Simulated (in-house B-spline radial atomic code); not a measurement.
**Sr²³⁺: RPA and GW calculation**

- system: Sr²³⁺, configuration [Ne] 3s2 3p3.
- method: RPA, second-order and SOSEX correlation energies and G0W0 (contour deformation) on a non-relativistic mean field, all electrons, B-spline basis (in-house B-spline radial atomic code)

## Input file
```
Z = 38
electrons = 15.0
configuration = [Ne] 3s2 3p3
hamiltonian = nr
method = kli
lmax = 9
spin_polarised = True
box_radius = 3.69
intervals = 64
```

Hardware: 1 thread of Arm Neoverse N1, 60 GiB of memory available, shared host.

The run was one of a batch that the task file lists, launched with:
```bash
python <driver script> task.json out
```

The program writes its results to a structured record and prints no log; tables and figures of this report are taken from that record.

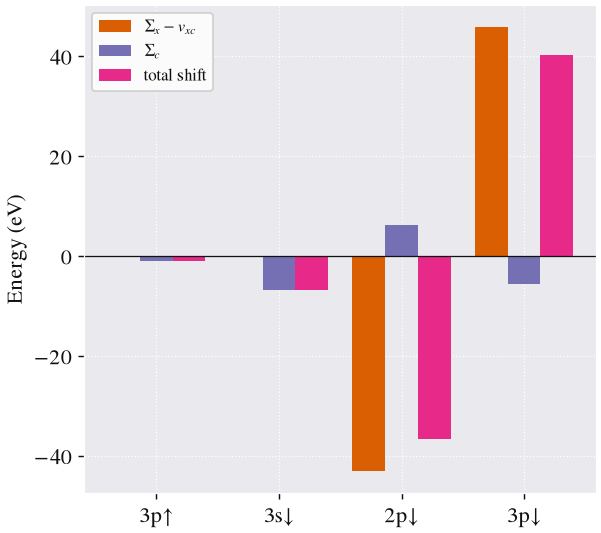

Fig. 1: Parts of the G₀W₀ correction to each level for Sr²³⁺ ([Ne] 3s² 3p³). All-electron spherical atom, non-relativistic, exchange-only KLI start, no spin-orbit coupling, Breit or QED terms; computed with a B-spline radial code. The quasi-particle equation is solved at full frequency; levels of low quasi-particle weight Z are left out. Σ columns are in eV, and Σc holds an estimate for the angular momenta beyond the basis. G₀W₀ moves the highest occupied level, 3p↑, from −1097.7 to −1098.7 eV (renormalisation factor Z = 0.97). The empty level 3p↓ goes from −1073.7 to −1033.3 eV.

| Level | Mean field (eV) | Σx − vxc (eV) | Σc (eV) | Z | G₀W₀ (eV) |
| --- | --- | --- | --- | --- | --- |
| 3p↑ | −1097.7 | 0.0 | −1.0 | 0.97 | −1098.7 |
| 3s↓ | −1135.0 | 0.0 | −6.7 | 0.97 | −1141.7 |
| 2p↓ | −2927.7 | −43.0 | 6.3 | 0.99 | −2964.4 |
| 3p↓ | −1073.7 | 45.9 | −5.5 | 0.97 | −1033.3 |

## Summary

- outcome: converged
- mean-field total energy: −2795.07038 hartree
- total energy with exact exchange alone: −2795.07038 hartree
- exact exchange energy: −71.14660 hartree
- RPA correlation, extrapolated in the angular momentum of the empty orbitals: −1.15797 hartree
- RPA correlation, as summed: −1.15227 hartree
- direct second-order term: −1.30582 hartree
- second-order exchange term: 0.47853 hartree
- SOSEX term: 0.43406 hartree
- wall time: 3.7 s

## Notes

Relativity is left out, which matters for an atom this heavy. To bear in mind: relativity is absent.
